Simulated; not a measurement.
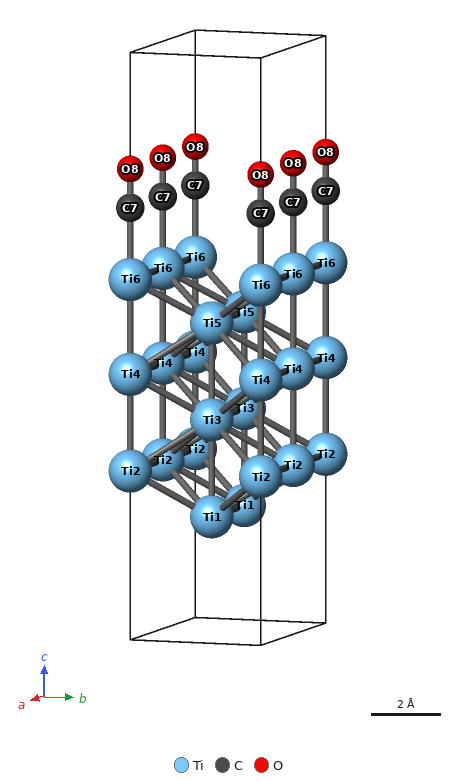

*The structure as given in the input (ball-and-stick view of the 2 × 1 repeat of the cell, with the vacuum cut short, seen slightly off an axis; atoms are numbered from 1 in the order of the input). An atom can appear more than once, as a periodic image.*

**Ti6CO: single-point calculation**

Ti6CO (slab, 8 atoms in the cell), computed with DFT, LDA, plane waves, PAW, no spin polarisation.

The structure derives from an entry of the Crystallography Open Database. Figures and captions count atoms from 1; the log counts them from 0 in places.

### Log
```
Engine: dft, x86_64-unknown-linux-gnu
Pseudopotentials: kind: paw
Pseudopotential: Ti, paw, valence charge 12, recommended cutoff 420 eV (normal), Ti.paw
Pseudopotential: C, paw, valence charge 4, recommended cutoff 420 eV (normal), C.paw
Pseudopotential: O, paw, valence charge 6, recommended cutoff 420 eV (normal), O.paw
Functional definition: SPW92
  exchange = slater_x
  correlation = pw_c
Crystal: 8 atoms, lattice volume = 317.778 Å³
Basis set: ecut = 420 eV, 6223 PW (Γ)
Bands: 50, of which v1, the nominal top of the filled ones, is band 41 counted from 1 (40 counted from 0)
Symmetry: 4 space group operations
Space group: Pmm2 (ITA 25), of the structure as read, at distance tolerance 6.8e-5 Å
k-points: 24 of 70
Non-local potential: Ti, projectors of the file, l = 0: 3, l = 1: 2, l = 2: 3, l = 3: 1
Non-local potential: C, projectors of the file, l = 0: 2, l = 1: 2, l = 2: 1
Non-local potential: O, projectors of the file, l = 0: 2, l = 1: 2, l = 2: 1
PAW form: soft (Blöchl's): semilocal exchange-correlation on the pseudo side does not see the compensation charge
PAW frozen core: Ti, regenerated for the run's functional, and the local potential with it (the file was generated under x = pbe(κ = 0.804, μ = 0.2195149727645171), c = pbe(β = 0.06672455060314922))
PAW frozen core: C, regenerated for the run's functional, and the local potential with it (the file was generated under x = pbe(κ = 0.804, μ = 0.2195149727645171), c = pbe(β = 0.06672455060314922))
PAW frozen core: O, regenerated for the run's functional, and the local potential with it (the file was generated under x = pbe(κ = 0.804, μ = 0.2195149727645171), c = pbe(β = 0.06672455060314922))
PAW one-centre angular grid: Ti, 590 points (default); XC on 64 Gauss nodes
PAW one-centre angular grid: C, 110 points (default); XC on 64 Gauss nodes
PAW one-centre angular grid: O, 110 points (default); XC on 64 Gauss nodes
Initial density: superposition of atomic densities (neutral atoms: chi_scale 0, normalization atom), corrected by the library's trained network
Initial wavefunctions: pseudopotential atomic-orbital guess
Functional: x = slater, c = lda
SCF iter   1: F=—  HF=-15495.534647 eV  |F-HF|=—  |Δ(HF+E_count)|=         —  Δρ=1.39e-2  dr2=5.31e0  ethr=1.77e-3  p=-0.163 e·Å  D=-9.31e-2 V/Å  ΔV_dip=2.54 eV  dr2_dipole=9.99e-1  V_vac-E_F(+/−)=6.39/3.85 eV  ⟨swp⟩=9.6  Hψ=5767  notcnv=0
efield: sawtooth ramp at fractional position 0.9807 (placed from the atoms, in the widest stretch of the axis that holds none; the zero of the levels goes with the place), width 0.0400; the density the first Hamiltonian is built on has a dipole p = -0.163 e·Å; the dipole correction subtracts the counter field D = -9.31e-2 V/Å, which shifts the + side's vacuum level by +2.54 eV against the − side's; the planar-averaged density in the ramp window peaks in size at 4.9e-5 e/Å³
preconditioner: auto → LDOS  [metal: Δε(μ)=0.041 eV  Ē_g=3.539 eV  σ=0.100 eV  W_gap=0.23  n_scr=44 (ndim 8)  ℏωp=11.8 eV  f_vac=0.542  D(μ)=8.16/eV (n_scr^D=44)  β→1.0]
SCF iter   2: F=—  HF=-15495.397157 eV  |F-HF|=—  |Δ(HF+E_count)|=   1.37e-1  Δρ=5.97e-3  dr2=1.30e0  ethr=1.77e-3  p=-0.165 e·Å  D=-9.40e-2 V/Å  ΔV_dip=2.57 eV  dr2_dipole=5.32e-1  V_vac-E_F(+/−)=5.84/3.27 eV  ⟨swp⟩=3.4  Hψ=2004  notcnv=0  defer=34
SCF iter   3: F=—  HF=-15495.373165 eV  |F-HF|=—  |Δ(HF+E_count)|=   2.40e-2  Δρ=1.76e-3  dr2=3.48e-2  ethr=1.59e-3  p=-0.149 e·Å  D=-8.51e-2 V/Å  ΔV_dip=2.32 eV  dr2_dipole=2.28e-4  V_vac-E_F(+/−)=5.84/3.52 eV  ⟨swp⟩=2.2  Hψ=1349  notcnv=0  defer=34
SCF iter   4: F=—  HF=-15495.372093 eV  |F-HF|=—  |Δ(HF+E_count)|=   1.07e-3  Δρ=8.49e-4  dr2=9.15e-3  ethr=4.24e-5  p=-0.147 e·Å  D=-8.35e-2 V/Å  ΔV_dip=2.28 eV  dr2_dipole=7.71e-4  V_vac-E_F(+/−)=5.79/3.51 eV  ⟨swp⟩=2.0  Hψ=1479  notcnv=0  defer=34
SCF iter   5: F=—  HF=-15495.371815 eV  |F-HF|=—  |Δ(HF+E_count)|=   2.78e-4  Δρ=2.08e-4  dr2=1.52e-4  ethr=1.12e-5  p=-0.144 e·Å  D=-8.22e-2 V/Å  ΔV_dip=2.25 eV  dr2_dipole=3.53e-5  V_vac-E_F(+/−)=5.74/3.50 eV  ⟨swp⟩=1.8  Hψ=1453  notcnv=0  defer=34
SCF iter   6: F=—  HF=-15495.371854 eV  |F-HF|=—  |Δ(HF+E_count)|=   3.87e-5  Δρ=9.00e-5  dr2=2.85e-5  ethr=1.86e-7  p=-0.144 e·Å  D=-8.18e-2 V/Å  ΔV_dip=2.24 eV  dr2_dipole=3.52e-7  V_vac-E_F(+/−)=5.73/3.50 eV  ⟨swp⟩=3.0  Hψ=1951  notcnv=0  defer=33
SCF iter   7: F=—  HF=-15495.371997 eV  |F-HF|=—  |Δ(HF+E_count)|=   1.44e-4  Δρ=2.80e-5  dr2=8.87e-6  ethr=3.47e-8  p=-0.144 e·Å  D=-8.17e-2 V/Å  ΔV_dip=2.23 eV  dr2_dipole=2.14e-6  V_vac-E_F(+/−)=5.73/3.50 eV  ⟨swp⟩=2.2  Hψ=1471  notcnv=0  defer=34
SCF iter   8: F=—  HF=-15495.371999 eV  |F-HF|=—  |Δ(HF+E_count)|=   1.26e-6  Δρ=1.03e-5  dr2=1.07e-6  ethr=1.08e-8  p=-0.144 e·Å  D=-8.17e-2 V/Å  ΔV_dip=2.23 eV  dr2_dipole=3.39e-7  V_vac-E_F(+/−)=5.73/3.50 eV  ⟨swp⟩=2.0  Hψ=1241  notcnv=0  defer=34
SCF iter   9: F=-15495.371999 eV  HF=-15495.371999 eV  |F-HF|=2.02e-8  |Δ(HF+E_count)|=   2.14e-7  Δρ=2.50e-6  dr2=1.47e-8  ethr=1.22e-10  p=-0.144 e·Å  D=-8.17e-2 V/Å  ΔV_dip=2.23 eV  dr2_dipole=3.60e-11  V_vac-E_F(+/−)=5.73/3.50 eV  ⟨swp⟩=15.0  Hψ=5729  notcnv=0
SCF 1 converged in 9 iterations: F = -15495.371999 eV  dr2 = 1.47e-8
  greatest PAW one-centre occupation: 0.999 electrons in one spin orbital (limit 2), on the Ti atom at site 4 (counted from 0), in its partial waves of l = 0
SCF converged after 9 iterations
Free energy (F): -15495.371999 eV
Harris-Foulkes:  -15495.371999 eV  (|F-HF|=2.02e-8)
Internal energy: -15495.326380 eV  (E = F + TS)
E sigma→0 (E₀):  -15495.349189 eV
Entropy (-TS):   -0.045619 eV (-5.702 meV/atom)
Fermi energy:    1.774423 eV
Dipole field:    D = -0.081738 V/Å  (p = -0.143544 e·Å, saw-weighted, corrected)
Work function:   Φ+ = 5.7345 eV   Φ− = 3.5014 eV
Levels:          The Fermi level and band energies are counted from a zero that moves with the ramp; work functions are not
--- Per-component energies (eV) ---
  E_band       = -1838.270425
  E_kinetic    = 1887.975366
  E_local      = -94947.013523  (includes V_loc(G=0)·N_el)
  E_nonlocal   = 155.492693
  E_hartree    = 46509.157527
  E_xc         = -692.050551
  E_vxc        = -871.718960  (∫ρ·V_xc dr)
  E_paw        = -6233.577691  (= ΣΔE_a)
  E_vpaw       = -1075.702673  (= ΣTr[D̂ρ^β])
  E_aug_tail   = 0.003096  (compensation charges beyond the density's cutoff)
  E_efield     = 0.005866  (sawtooth field / dipole correction)
  E_vefield    = -5.615842  (∫n·V_field dr)
  E_ewald      = 37822.565379
  E_core_change = 2.115456  (= ΣΔE_core)
  E_smearing   = -0.045619  (= −TS)
  E_closure    = 0.000000  (closes the sum)
  Σ components = -15495.371999   (vs F -15495.371999, Δ=0.00e0)
--- Forces (eV/Å), atoms counted from 1 ---
  atom   1  Ti     0.00000000     0.00000000     0.90999566
  atom   2  Ti     0.00000000    -0.00000000    -0.18693297
  atom   3  Ti     0.00000000    -0.00000000    -0.35801000
  atom   4  Ti     0.00000000    -0.00000000    -0.03887459
  atom   5  Ti     0.00000000    -0.00000000    -0.04472605
  atom   6  Ti     0.00000000    -0.00000000    -0.03714841
  atom   7  C      0.00000000     0.00000000     0.47630039
  atom   8  O      0.00000000    -0.00000000    -0.72103558
  max |Σ_I F_I| component: 4.32e-4 eV/Å
--- Band table (eV; the first three rows and the last of 24) ---
  k-point 0: bands = ["-54.5894", "-54.2893", "-54.2458", "-54.1601", "-54.1142", "-54.0693", "-31.2909", "-31.2369", "-31.0794", "-30.9572", "-30.9389", "-30.9041", "-30.8507", "-30.7546", "-30.7361", "-30.7294", "-30.6633", "-30.6152", "-30.5474", "-30.5123", "-30.4993", "-30.4369", "-30.4310", "-30.3695", "-22.1219", "-7.6006", "-5.0577", "-4.8094", "-3.9537", "-3.7785", "-2.5087", "-1.0427", "-0.6386", "0.1313", "0.1687", "0.2040", "0.5834", "1.1405", "1.5369", "1.6730", "1.9515", "1.9796", "2.2041", "2.4111", "2.5944", "2.7641", "2.8586", "2.8936", "3.1904", "3.4451"]
  k-point 1: bands = ["-54.5881", "-54.2833", "-54.2409", "-54.1598", "-54.1198", "-54.0761", "-31.3082", "-31.2220", "-31.0766", "-31.0327", "-30.9502", "-30.8540", "-30.8478", "-30.7837", "-30.7186", "-30.6595", "-30.6553", "-30.6087", "-30.5780", "-30.5121", "-30.4801", "-30.4511", "-30.4452", "-30.3789", "-22.1201", "-7.5880", "-5.1305", "-4.7419", "-3.9519", "-3.5720", "-2.3445", "-0.9843", "-0.5926", "0.0396", "0.1768", "0.2349", "0.6042", "1.1967", "1.5800", "1.6924", "1.9716", "2.1151", "2.2648", "2.5285", "2.5541", "2.8101", "2.8154", "2.8930", "2.9955", "3.2375"]
  k-point 2: bands = ["-54.5853", "-54.2693", "-54.2256", "-54.1597", "-54.1349", "-54.0927", "-31.3332", "-31.2168", "-31.0955", "-31.0604", "-30.9820", "-30.8643", "-30.8412", "-30.7568", "-30.6527", "-30.6368", "-30.6105", "-30.5945", "-30.5878", "-30.5109", "-30.5024", "-30.4692", "-30.4668", "-30.4021", "-22.1159", "-7.5596", "-5.2570", "-4.6311", "-3.9481", "-2.9735", "-1.8857", "-0.8568", "-0.6296", "-0.2437", "0.0109", "0.4885", "0.8241", "1.3285", "1.5824", "1.7958", "1.9154", "2.2351", "2.3941", "2.5769", "2.7736", "2.7966", "2.8644", "2.8780", "2.9291", "2.9756"]
  k-point 23: bands = ["-54.5331", "-54.2060", "-54.1350", "-54.1338", "-54.0964", "-54.0611", "-31.2970", "-31.2489", "-31.2179", "-31.1443", "-31.1120", "-31.0269", "-31.0032", "-30.8929", "-30.8817", "-30.7921", "-30.7523", "-30.7174", "-30.6182", "-30.6133", "-30.5918", "-30.5615", "-30.5235", "-30.5178", "-21.8628", "-6.9766", "-5.9696", "-4.8944", "-3.5257", "-0.4948", "-0.4474", "0.2010", "0.2781", "0.4642", "0.5369", "0.9014", "1.0174", "1.1268", "1.1446", "1.6807", "1.7181", "1.8515", "2.0996", "2.1381", "2.1801", "2.4409", "2.6736", "2.7813", "3.0723", "3.3031"]
```

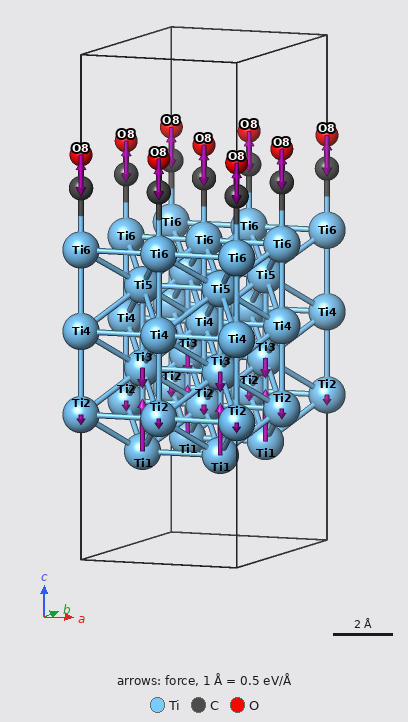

*Forces on the atoms as pink arrows (ball-and-stick view of the 2 × 2 repeat of the cell, with the vacuum cut short, seen slightly off an axis; atoms are numbered from 1 in the order of the input); the smallest are left out.*

The largest act on Ti1 (0.91 eV/Å); O8 (0.72 eV/Å); C7 (0.48 eV/Å); Ti3 (0.36 eV/Å). The geometry is not a stationary point of this energy.

This output came from the following input.

### Input file
```yaml
crystal:
  lattice:
    - [2.8679135959, 0.0, 0.0]
    - [0.0, 4.0558423031, 0.0]
    - [0.0, 0.0, 27.3197839898]
  atoms:
    - { symbol: Ti, position: [0.5, 0.5, 0.3111298392] }
    - { symbol: Ti, position: [0.0, 0.0, 0.3636176919] }
    - { symbol: Ti, position: [0.5, 0.5, 0.4161055446] }
    - { symbol: Ti, position: [0.0, 0.0, 0.4681883956] }
    - { symbol: Ti, position: [0.5, 0.5, 0.5206451512] }
    - { symbol: Ti, position: [0.0, 0.0, 0.5707427837] }
    - { symbol: C, position: [0.0, 0.0, 0.6483574378] }
    - { symbol: O, position: [0.0, 0.0, 0.6903536633] }
kpoints:
  mp_grid: { grid: [10, 7, 1] }
hamiltonian:
  xc: lda
scf:
  occupations: { method: gaussian, width: 0.1 }
output:
  forces: true
  eigenvalues: true
efield:
  axis: 3
  dipole_correction: true
  ramp_width: 0.04
```

Command:
```bash
dft run input.yaml --threads 2 --pin off --max-ram 5120MiB --backend cpu --events-out ev --progress --plain --runs-dir out
```

### Key numbers

```json
{"quantity": "outcome", "value": "converged"}
{"quantity": "electrons treated", "value": "82"}
{"quantity": "free energy", "value": "−15495.3720 eV"}
{"quantity": "Fermi energy", "value": "1.774 eV"}
{"quantity": "gap on the k-point mesh", "value": "none (metallic)"}
{"quantity": "largest force (length of the vector)", "value": "0.910 eV/Å"}
{"quantity": "hardware", "value": "2 threads of Intel Xeon (Granite Rapids), 192 GiB of memory available, shared host"}
{"quantity": "wall time", "value": "9.7 s (CPU time 19 s)"}
{"quantity": "peak memory", "value": "0.67 GiB"}
```

### Notes

Settings chosen away from the usual ones: hamiltonian.xc set to lda (from pbesol); basis.ecutwfc removed.
